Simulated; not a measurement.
# NaGa (Cmcm): comparison of functionals at one structure, by script

How far apart do the functionals lie for NaGa (Cmcm) at one structure? Aim: a comparison of functionals at one structure, for NaGa (Cmcm), run from a script.

All numbers are computed with an electronic-structure code, driven from Python. The levels of theory stand in the script.

## Step 1: Starting point

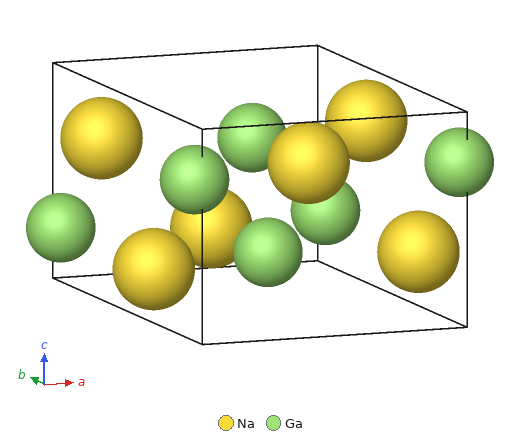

The starting structure, viewed slightly off an axis; sodium yellow, gallium green. The cell is the conventional one. Atoms on cell faces are repeated.

The script holds or builds the structure itself.

## Step 2: The code

xc_naga.py

```python
"""One structure of NaGa under several functionals."""

import dft as az

params = {
    "occupations": "fermi_dirac",
    "smearing_width": 0.1,
}

structure = (
    az.Lattice.of([2.91725, -4.29792, 0.0], [2.91725, 4.29792, 0.0], [0.0, 0.0, 4.49881])
    .atom("Na", [0.67458, 0.32542, 0.25])
    .atom("Na", [0.32542, 0.67458, 0.75])
    .atom("Ga", [0.05262, 0.94738, 0.25])
    .atom("Ga", [0.94738, 0.05262, 0.75])
)

job = structure.calculation()
job = job.kpoints(5, center="gamma")
job = job.occupations(params["occupations"], width=params["smearing_width"]).forces()
job = job.stress()

rows = []
for value in ["lda", "blyp", "pbesol"]:
    summary = job.functional(value).run(threads=1).report
    rows.append((value, summary["free_energy_ev"] / len(summary["lattice"]["sites"]), summary["n_iterations"], sum(summary["stress_gpa"][i][i] for i in range(3)) / 3, max(abs(f) for row in summary["forces_ev_ang"] for f in row), summary["n_kpoints"]))

print("  functional   F/atom (eV)    iterations       P (GPa)  max component (eV/A)      k-points")
for row in rows:
    print(f"{str(row[0]):>12s}  {row[1]:12.5f}  {row[2]:12d}  {row[3]:12.3f}  {row[4]:20.4f}  {row[5]:12d}")
```

## Step 3: Running it

Started as:

```bash
python xc_naga.py
```

The program printed:

```text
DeckWarning: basis.ecutwfc = 420 eV, auto-derived from the records' recommended cutoffs: set by Na (normal level)
  functional   F/atom (eV)    iterations       P (GPa)  max component (eV/A)      k-points
         lda   -2586.75286             7        -2.203                0.1051            27
        blyp   -2641.23511             7         0.963                0.2096            27
      pbesol   -2609.50015             6        -1.011                0.0672            27
```

(Warnings from the package without file and line.)

Run time: 11 s. Hardware: 1 thread of Arm Neoverse V2, shared host; peak memory 0.43 GiB.

## Step 4: The runs side by side

From the records of these 3 runs:

```tsv
run	functional	energy (eV/atom)	pressure (GPa)	SCF cycles	CPU time (s)
1	lda	-2586.7529	-2.20	7	3.4
2	blyp	-2641.2351	0.96	7	3.5
3	pbesol	-2609.5001	-1.01	6	3.3
```

Energies are free energies F = E - TS of the smeared occupations. Totals hang on method, basis and potentials, so only like runs compare.

## Step 5: What came out

```
             quantity                         value
        runs compared                             3
pressure at this cell  -2.2 (lda) to 1.0 GPa (blyp)
```

In words: From lowest to highest: LDA (-2.2 GPa), PBEsol (-1.0 GPa) and BLYP (1.0 GPa). At a fixed cell a lower pressure usually means a smaller equilibrium volume, so LDA prefers the smallest cell and BLYP the largest. Reading the output:
- The mesh is modest for a metal, so energies can be off by several to tens of meV an atom and pressures by half a GPa or more; differences at equal mesh fare better.
- Pressure is positive in compression.
- This cell is a computed structure, which may not be the phase found in nature.
- Total energies of different functionals can't be compared; pressures, moments and gaps at this one structure can.
